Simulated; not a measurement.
**V_C (site 1) (0) in a 108-atom cell of SiC (P6_3mc)**

Wanted: the geometry of V_C (site 1) at charge 0 in SiC (P6_3mc), and the states that it brings. We take a cell of 108 host atoms with 1 C taken out.

Main program and level: unnamed code; plane-wave PAW DFT, r2SCAN; relaxation and single points of a defect supercell.

**1. The structure**

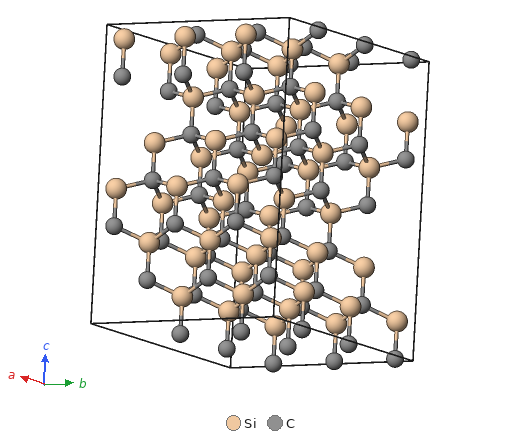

The starting structure, seen from a free direction (silicon light orange, carbon grey). Bonds to atoms that aren't drawn are left out. Some periodic images of atoms are drawn too.

The cell holds 107 atoms: 54 Si and 53 C. Cell: a = 8.959 Å, b = 8.959 Å, c = 14.655 Å, α = 90.0°, β = 90.0°, γ = 120.0°. It derives from SiC (space group P6_3mc). Nearest the centre at fractional (0.556, 0.444, 0.542): Si88 at 1.83 Å, Si53 at 1.83 Å, Si100 at 1.83 Å, Si51 at 1.83 Å, C47 at 2.99 Å, C94 at 2.99 Å, C11 at 2.99 Å, C106 at 2.99 Å.

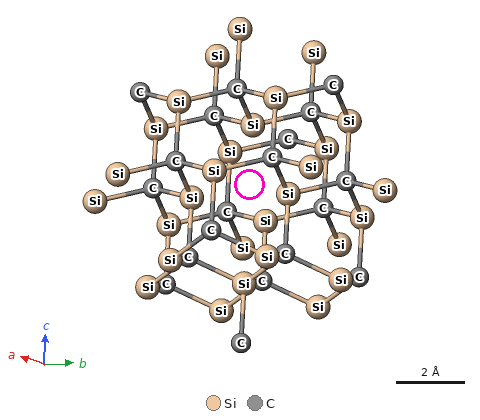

The atoms within 5 Å of the centre. A ring marks the centre wherever it is empty.

Known beforehand: the electronic dielectric constant, (7.09, 7.09, 7.35), and the static one, (10.43, 10.43, 10.95), computed on the host (DFPT, PBEsol, on the r2SCAN cell), and a cell off the functional's own equilibrium shifts the ionic part.

The relaxed host is scaled by −3.0 % along all axes; the dielectric constants are those of the unstrained host.

The cell's shortest repeat is 9.0 Å.

**2. Relaxation, r2SCAN**

Each atom starts 0.05 Å or so off its site in a random direction: a symmetric start keeps its symmetry, and would miss off-centre moves and Jahn–Teller distortions. Forces are taken at one point at (¼, ¼, ¼).

q0.relax/input.yaml

```yaml
crystal:
  lattice:
    - [2.98630503, 0.0, 0.0]
    - [-1.49315251, 2.58621602, 0.0]
    - [0.0, 0.0, 14.65462847]
  atoms:
    - { symbol: Si, position: [0.33333333, 0.66666667, 0.8329854] }
    - { symbol: Si, position: [0.66666667, 0.33333333, 0.3329854] }
    - { symbol: Si, position: [0.66666667, 0.33333333, 0.66650102] }
    - { symbol: Si, position: [0.33333333, 0.66666667, 0.16650102] }
    - { symbol: Si, position: [0.0, 0.0, 0.49972248] }
    - { symbol: Si, position: [0.0, 0.0, 0.99972248] }
    - { symbol: C, position: [0.0, 0.0, 0.87436694] }
    - { symbol: C, position: [0.0, 0.0, 0.37436694] }
    - { symbol: C, position: [0.33333333, 0.66666667, 0.70799668] }
    - { symbol: C, position: [0.66666667, 0.33333333, 0.20799668] }
    - { symbol: C, position: [0.66666667, 0.33333333, 0.54152848] }
    - { symbol: C, position: [0.33333333, 0.66666667, 0.04152848] }
  supercell: [3, 3, 1]
  defects: [{ vacancy: 58 }]
basis:
  ecutwfc: 500
  xc_grid: 2
hamiltonian:
  xc: r2scan
  pseudopotentials: { kind: paw, paw: { folder: soft_1 } }
kpoints:
  mp_grid: { grid: [1, 1, 1], shift: [0.25, 0.25, 0.25] }
scf:
  occupations: { method: fixed }
  max_iter: 100
output:
  forces: true
  charged_corrections:
    epsilon: [7.09, 7.09, 7.35]
    static_epsilon: [10.43, 10.43, 10.95]
relax:
  f_tol: 0.02
  max_steps: 80
  random_displacement: { amplitude: 0.05, seed: 5888 }
checkpoint:
  write: "../q0.relax.run"
  compress: false
  write_wavefunctions: true
  write_every: 100000
```

Run with:

```
$ dft run input.yaml --threads 8 --pin off --max-ram 15073MiB --backend cpu --events-out ev --progress --plain --runs-dir out
```

Numbers of over 12 decimals in the logs are rounded to 6 here.

The log of the run:

```text
[... repeated set-up lines and file paths are left out, and long positions are rounded to six places ...]
Engine: dft, aarch64-unknown-linux-gnu
Pseudopotentials: kind: paw
Pseudopotential: Si, paw, valence charge 4, recommended cutoff 500 eV (meta_gga), soft_1/Si.paw
Pseudopotential: C, paw, valence charge 4, recommended cutoff 500 eV (meta_gga), soft_1/C.paw
Functional definition: r2SCAN
  parameter k0 = 0.174
  parameter k1 = 0.065
  parameter a1 = 4.9479
  exchange = r2scan_x(k0 = k0, k1 = k1, a1 = a1)
  correlation = r2scan_c
Crystal: 107 atoms, lattice volume = 1018.630 Å³
Basis set: ecut = 500 eV, 25889 PW (Γ), exchange–correlation on 144×144×216 points (8 copies of the dense FFT grid, shifted against one another)
Bands: 321, of which v1, the nominal top of the filled ones, is band 214 counted from 1 (213 counted from 0)
Symmetry: 1 space group operations
k-points: 1
Non-local potential: Si, projectors of the file, l = 0: 2, l = 1: 2, l = 2: 1
Non-local potential: C, projectors of the file, l = 0: 2, l = 1: 2, l = 2: 1
PAW form: soft (Blöchl's): semilocal exchange-correlation on the pseudo side does not see the compensation charge
PAW frozen core: Si, regenerated for the run's functional (the file was generated under x = pbe(κ = 0.804, μ = 0.219515), c = pbe(β = 0.066725))
PAW frozen core: C, regenerated for the run's functional (the file was generated under x = pbe(κ = 0.804, μ = 0.219515), c = pbe(β = 0.066725))
PAW one-centre angular grid: Si, 302 points (default); XC on 160 Gauss nodes
PAW one-centre angular grid: C, 302 points (default); XC on 219 of its mesh's 2255 points in the sphere
Initial density: superposition of atomic densities (chi_scale 0.1, normalization cell, long waves kept (reshape's long-wave potential 0.15 eV rms))
Initial wavefunctions: pseudopotential atomic-orbital guess
Functional: x = r2scan, c = r2scan; τ floored in thin density (d = 2e-4 eV/Å³)
SCF iter   1: F=—  HF=-47935.173121 eV  |F-HF|=—  |Δ(HF+E_count)|=         —  Δρ=1.50e-1  dr2=2.69e2  dr2_τ=3.32e1  ethr=3.10e-3  ⟨swp⟩=5.0  Hψ=1102  notcnv=0  defer=105
preconditioner: auto → Resta (q_TF=auto, 2.361 Å⁻¹)  ε∞=3.8  [insulator: Δε(μ)=0.134 eV  Ē_g=14.437 eV  n_scr=244 (ndim 8)  ℏωp=24.1 eV  f_vac=0.000  ε∞_Penn≈3.8]
SCF iter   2: F=—  HF=-47866.358929 eV  |F-HF|=—  |Δ(HF+E_count)|=    6.88e1  Δρ=5.47e-2  dr2=2.89e1  dr2_τ=3.03e0  ethr=3.10e-3  ⟨swp⟩=4.0  Hψ=682  notcnv=0  defer=105
SCF iter   3: F=—  HF=-47867.088700 eV  |F-HF|=—  |Δ(HF+E_count)|=   7.30e-1  Δρ=1.91e-2  dr2=2.40e0  dr2_τ=9.24e-2  ethr=3.10e-3  ⟨swp⟩=3.0  Hψ=520  notcnv=0  defer=105
SCF iter   4: F=—  HF=-47867.651961 eV  |F-HF|=—  |Δ(HF+E_count)|=   5.63e-1  Δρ=2.80e-3  dr2=1.50e-1  dr2_τ=6.18e-3  ethr=5.61e-4  ⟨swp⟩=3.0  Hψ=437  notcnv=0  defer=105
SCF iter   5: F=—  HF=-47867.644756 eV  |F-HF|=—  |Δ(HF+E_count)|=   7.20e-3  Δρ=2.17e-3  dr2=1.01e-1  dr2_τ=1.76e-3  ethr=3.51e-5  ⟨swp⟩=3.0  Hψ=361  notcnv=0  defer=105
SCF iter   6: F=—  HF=-47867.640662 eV  |F-HF|=—  |Δ(HF+E_count)|=   4.09e-3  Δρ=1.13e-3  dr2=2.58e-2  dr2_τ=5.28e-4  ethr=2.36e-5  ⟨swp⟩=3.0  Hψ=226  notcnv=0  defer=105
SCF iter   7: F=—  HF=-47867.639377 eV  |F-HF|=—  |Δ(HF+E_count)|=   1.28e-3  Δρ=4.13e-4  dr2=3.09e-3  dr2_τ=2.44e-5  ethr=6.02e-6  ⟨swp⟩=2.0  Hψ=224  notcnv=0  defer=105
SCF iter   8: F=—  HF=-47867.639459 eV  |F-HF|=—  |Δ(HF+E_count)|=   8.17e-5  Δρ=1.54e-4  dr2=4.27e-4  dr2_τ=4.85e-6  ethr=7.23e-7  ⟨swp⟩=2.0  Hψ=322  notcnv=0  defer=105
SCF iter   9: F=—  HF=-47867.639457 eV  |F-HF|=—  |Δ(HF+E_count)|=   2.35e-6  Δρ=3.70e-5  dr2=2.60e-5  dr2_τ=1.67e-6  ethr=9.97e-8  ⟨swp⟩=2.0  Hψ=357  notcnv=0  defer=105
SCF iter  10: F=-47867.639454 eV  HF=-47867.639457 eV  |F-HF|=2.27e-6  |Δ(HF+E_count)|=   4.66e-8  Δρ=1.39e-5  dr2=3.71e-6  dr2_τ=6.22e-8  ethr=2.34e-9  ⟨swp⟩=5.0  Hψ=917  notcnv=0
SCF 1 converged in 10 iterations: F = -47867.639454 eV  dr2 = 3.71e-6
  greatest PAW one-centre occupation: 0.685 electrons in one spin orbital (limit 2), on the C atom at site 93 (counted from 0), in its partial waves of l = 0
relax step   1: F+E_penalty+E_count = -47867.63945446 eV  Δ(F+E_penalty+E_count) = +0.000e0 eV  max|allowed force component| = 3.049e0 eV/Å  Δτ_max = 0.0000 Å  (10 SCF iters, dr2 threshold 1.00e-5 eV, accepted)
[... the SCF cycles and remarks between the steps are left out from here to the last step ...]
relax step   2: F+E_penalty+E_count = -47871.54147850 eV  Δ(F+E_penalty+E_count) = -3.902e0 eV  max|allowed force component| = 1.647e0 eV/Å  Δτ_max = 0.1428 Å  (6 SCF iters, dr2 threshold 1.00e-4 eV, accepted)
relax step   3: F+E_penalty+E_count = -47872.56932954 eV  Δ(F+E_penalty+E_count) = -1.028e0 eV  max|allowed force component| = 1.242e0 eV/Å  Δτ_max = 0.1917 Å  (6 SCF iters, dr2 threshold 1.00e-4 eV, accepted)
relax step   4: F+E_penalty+E_count = -47872.94202564 eV  Δ(F+E_penalty+E_count) = -3.727e-1 eV  max|allowed force component| = 6.606e-1 eV/Å  Δτ_max = 0.0855 Å  (5 SCF iters, dr2 threshold 1.00e-4 eV, accepted)
relax step   5: F+E_penalty+E_count = -47872.97314823 eV  Δ(F+E_penalty+E_count) = -3.112e-2 eV  max|allowed force component| = 1.152e0 eV/Å  Δτ_max = 0.2000 Å  (6 SCF iters, dr2 threshold 1.00e-4 eV, accepted)
relax step   6: F+E_penalty+E_count = -47873.14653053 eV  Δ(F+E_penalty+E_count) = -1.734e-1 eV  max|allowed force component| = 2.628e-1 eV/Å  Δτ_max = 0.0981 Å  (5 SCF iters, dr2 threshold 1.00e-4 eV, accepted)
relax step   7: F+E_penalty+E_count = -47873.15963268 eV  Δ(F+E_penalty+E_count) = -1.310e-2 eV  max|allowed force component| = 1.664e-1 eV/Å  Δτ_max = 0.0636 Å  (5 SCF iters, dr2 threshold 4.32e-6 eV, accepted)
relax step   8: F+E_penalty+E_count = -47873.17184974 eV  Δ(F+E_penalty+E_count) = -1.222e-2 eV  max|allowed force component| = 2.447e-2 eV/Å  Δτ_max = 0.0259 Å  (5 SCF iters, dr2 threshold 1.73e-6 eV, accepted)
SCF iter   1: F=—  HF=-47873.171884 eV  |F-HF|=—  |Δ(HF+E_count)|=         —  Δρ=1.37e-4  dr2=1.90e-4  dr2_τ=1.56e-4  ethr=4.43e-7  ⟨swp⟩=5.0  Hψ=614  notcnv=0  defer=105
SCF iter   2: F=—  HF=-47873.171865 eV  |F-HF|=—  |Δ(HF+E_count)|=   1.87e-5  Δρ=7.58e-5  dr2=4.83e-5  dr2_τ=4.07e-7  ethr=4.44e-8  ⟨swp⟩=2.0  Hψ=396  notcnv=0  defer=105
SCF iter   3: F=—  HF=-47873.172037 eV  |F-HF|=—  |Δ(HF+E_count)|=   1.72e-4  Δρ=1.29e-5  dr2=1.30e-6  dr2_τ=1.36e-7  ethr=1.13e-8  ⟨swp⟩=2.0  Hψ=384  notcnv=0  defer=105
SCF iter   4: F=-47873.172037 eV  HF=-47873.172037 eV  |F-HF|=3.62e-8  |Δ(HF+E_count)|=   2.90e-7  Δρ=3.64e-6  dr2=8.28e-8  dr2_τ=3.73e-9  ethr=2.34e-11  ⟨swp⟩=3.0  Hψ=1171  notcnv=0
SCF 9 converged in 4 iterations: F = -47873.172037 eV  dr2 = 8.28e-8
relax step   9: F+E_penalty+E_count = -47873.17203741 eV  Δ(F+E_penalty+E_count) = -1.877e-4 eV  max|allowed force component| = 7.901e-3 eV/Å  Δτ_max = 0.0024 Å  (4 SCF iters, accepted)
NSCF: frozen V_eff on 1 k-points
the band table was solved once a step of the walk had ended and its energy, with any forces and stress, was formed, with the checks that follow a solve (1713 applications of the Hamiltonian). They found nothing against the state; [...]
iter 1 solved again at ethr=1.94e-11 eV; its pass at ethr=3.10e-3 eV (dr2=8.30e-8 eV) is discarded
SCF iter   1: F=—  HF=-47873.172037 eV  |F-HF|=—  |Δ(HF+E_count)|=         —  Δρ=3.64e-6  dr2=8.30e-8  dr2_τ=3.75e-9  ethr=1.94e-11  ⟨swp⟩=1.0  Hψ=894  notcnv=0
SCF iter   2: F=-47873.172037 eV  HF=-47873.172037 eV  |F-HF|=1.73e-8  |Δ(HF+E_count)|=   2.79e-8  Δρ=2.18e-6  dr2=2.99e-8  dr2_τ=6.23e-10  ethr=1.94e-11  ⟨swp⟩=4.0  Hψ=746  notcnv=0
SCF 10 converged in 2 iterations: F = -47873.172037 eV  dr2 = 2.99e-8
NSCF: frozen V_eff on 1 k-points
the band table was solved once a step of the walk had ended and its energy, with any forces and stress, was formed, with the checks that follow a solve (1033 applications of the Hamiltonian). They found nothing against the state; [...]
SCF converged after 2 iterations
Free energy (F): -47873.172037 eV
Harris-Foulkes:  -47873.172037 eV  (|F-HF|=1.73e-8)
Internal energy: -47873.172037 eV  (E = F + TS)
E sigma→0 (E₀):  -47873.172037 eV
Fermi energy:    11.395631 eV
--- Per-component energies (eV) ---
  E_band       = 1738.507673
  E_kinetic    = 7382.241554
  E_local      = -4848.058697  (includes V_loc(G=0)·N_el)
  E_nonlocal   = 2414.042728
  E_hartree    = 1715.788454
  E_xc         = -5519.495814
  E_vxc        = -6419.248859  (∫ρ·V_xc dr)
  E_paw        = -33394.082686  (= ΣΔE_a)
  E_vpaw       = -519.202719  (= ΣTr[D̂ρ^β])
  E_aug_tail   = 0.000772  (compensation charges beyond the density's cutoff)
  E_vtau       = 297.156065  (kinetic-family band-sum trace: ∫τ·v_τ [+ j·A + Jᵃ·Aᵃ] dr)
  E_ewald      = -15618.167945
  E_core_change = -5.440403  (= ΣΔE_core)
  E_smearing   = -0.000000  (= −TS)
  E_closure    = -0.000000  (closes the sum)
  Σ components = -47873.172037   (vs F -47873.172037, Δ=0.00e0)
--- Forces (eV/Å), atoms counted from 1 ---
  atom   1  Si     0.00004723     0.00160141    -0.00105089
  atom   2  Si     0.00189343     0.00045839    -0.00014721
  [... 8 atoms left out ...]
  atom  11  C     -0.00273246    -0.00422254     0.00003950
  [... 11 atoms left out ...]
  atom  23  C     -0.00077574     0.00133397     0.00248889
  [... 23 atoms left out ...]
  atom  47  C      0.00105078    -0.00294080     0.00192057
  [... 3 atoms left out ...]
  atom  51  Si     0.00008383    -0.00100176     0.00292784
  [... 1 atom left out ...]
  atom  53  Si     0.00298224    -0.00789999    -0.00273632
  [... 16 atoms left out ...]
  atom  70  C     -0.00135714     0.00118532     0.00154623
  [... 17 atoms left out ...]
  atom  88  Si    -0.00241692    -0.00347530    -0.00184945
  [... 5 atoms left out ...]
  atom  94  C      0.00298474     0.00133242     0.00289844
  [... 5 atoms left out ...]
  atom 100  Si     0.00228604     0.00306580     0.00185695
  [... 5 atoms left out ...]
  atom 106  C      0.00038870     0.00021764     0.00059369
  [... 1 atom left out ...]
  max |Σ_I F_I| component: 4.39e-2 eV/Å
--- Band table (eV) ---
  k-point 0: bands = ["-6.0033", "-5.7018", "-5.4934", "-5.4590", [... 313 left out ...] "19.9023", "19.9213", "19.9443", "19.9655"]
--- Relaxed structure (9 steps of the walk, 9 accepted, 0 SCFs on fresh bases) ---
  F+E_penalty+E_count = -47873.17203741 eV   max|allowed force component| = 7.901e-3 eV/Å
  atoms:
    - { symbol: Si, position: [0.112733, 0.223455, 0.832753] }
    - { symbol: Si, position: [0.217443, 0.105396, 0.332129] }
    [... 8 atoms left out ...]
    - { symbol: C, position: [0.218291, 0.103740, 0.540589] }
    [... 11 atoms left out ...]
    - { symbol: C, position: [0.230271, 0.439809, 0.540926] }
    [... 23 atoms left out ...]
    - { symbol: C, position: [0.550241, 0.105020, 0.541083] }
    [... 3 atoms left out ...]
    - { symbol: Si, position: [0.572763, 0.473754, 0.658780] }
    [... 1 atom left out ...]
    - { symbol: Si, position: [0.343580, 0.320885, 0.495528] }
    [... 16 atoms left out ...]
    - { symbol: C, position: [0.553988, 0.779611, 0.543280] }
    [... 17 atoms left out ...]
    - { symbol: Si, position: [0.639814, 0.322821, 0.496817] }
    [... 5 atoms left out ...]
    - { symbol: C, position: [0.873587, 0.440356, 0.541132] }
    [... 5 atoms left out ...]
    - { symbol: Si, position: [0.664427, 0.660513, 0.515579] }
    [... 5 atoms left out ...]
    - { symbol: C, position: [0.892757, 0.781834, 0.543521] }
    [... 1 atom left out ...]
```

Elapsed: 1.8 min, on 8 threads of Arm Neoverse V2, shared host; peak memory 2.8 GiB; 13 min of CPU time.

The steps of the relaxation:

```tsv
step	energy less that of the first step (eV)	largest force component (eV/Å)
1	0.0000	3.0493
2	-3.9020	1.6466
3	-4.9299	1.2422
4	-5.3026	0.6606
5	-5.3337	1.1523
6	-5.5071	0.2628
7	-5.5202	0.1664
8	-5.5324	0.0245
9	-5.5326	0.0079
```

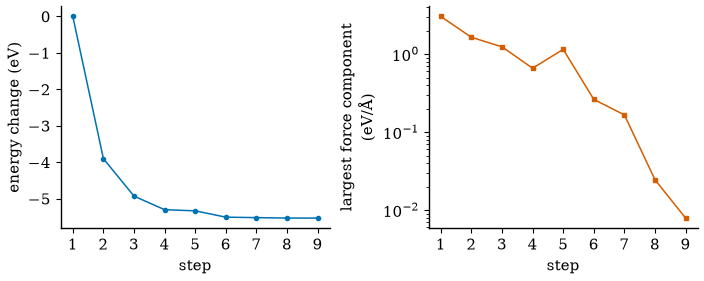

Energy and largest force along the relaxation.

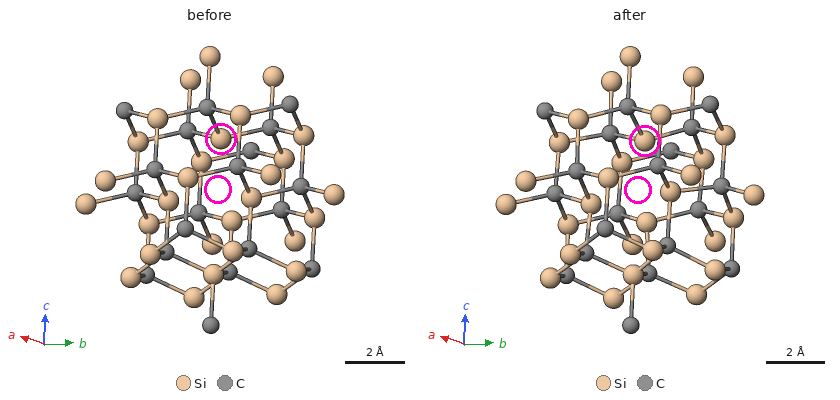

Before and after: the atoms that start within 5 Å of the centre. Si51, which moves most, is ringed if it is among them. A ring with no atom in it marks the empty centre.

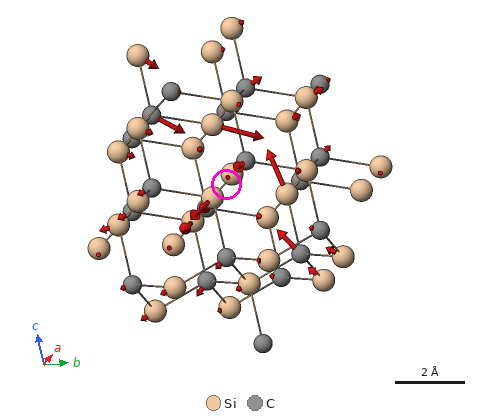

Displacements in the relaxation from the typed sites near the centre, exaggerated, the mean shift taken out; the longest in the cell stands for 0.26 Å. A ring marks the centre wherever it is empty.

The atoms that moved most (Å, from the sites as typed, ahead of the random displacement, the mean shift of all atoms taken out):

```tsv
atom	dx	dy	dz	length
Si51	0.024	0.229	-0.116	0.258
Si100	0.009	-0.046	0.229	0.234
Si88	-0.192	-0.080	-0.046	0.213
Si53	0.149	-0.095	-0.065	0.188
C45	0.007	0.137	-0.114	0.178
C103	-0.009	-0.082	0.135	0.158
C94	-0.117	-0.030	-0.009	0.121
C23	0.094	-0.034	-0.012	0.101
```

The largest force component ends at 0.0079 eV/Å, within the tolerance of 0.02 eV/Å. The energy fell by 5.53 eV, counted from the randomly displaced start.

Neighbours of the ideal centre at the end:

```tsv
atom	distance (Å)
Si100	1.719
Si51	1.733
Si88	1.735
Si53	1.784
C45	2.819
C103	2.834
C94	2.868
C23	2.894
```

Among the atoms that came to bonding distance: Si51–Si100 2.55 Å (from 2.99).

[end of part 1 of 2]

[Logs are printed without paths, hosts, clocks, repeated set-up lines and the standing remarks that a program may print on its own settings, such as how far it seeks lower states.]

[Hosts, paths, dates, database ids (printed as entryN), source tags and the programs' standing remarks are cut or masked in the printed files.]

[A defect's name tells the site on which it was built; relaxed atoms can leave that site.]

[For some hosts the program warned that the k-mesh of the response run may be too coarse for force constants and the static dielectric constant; such warnings are not shown here.]
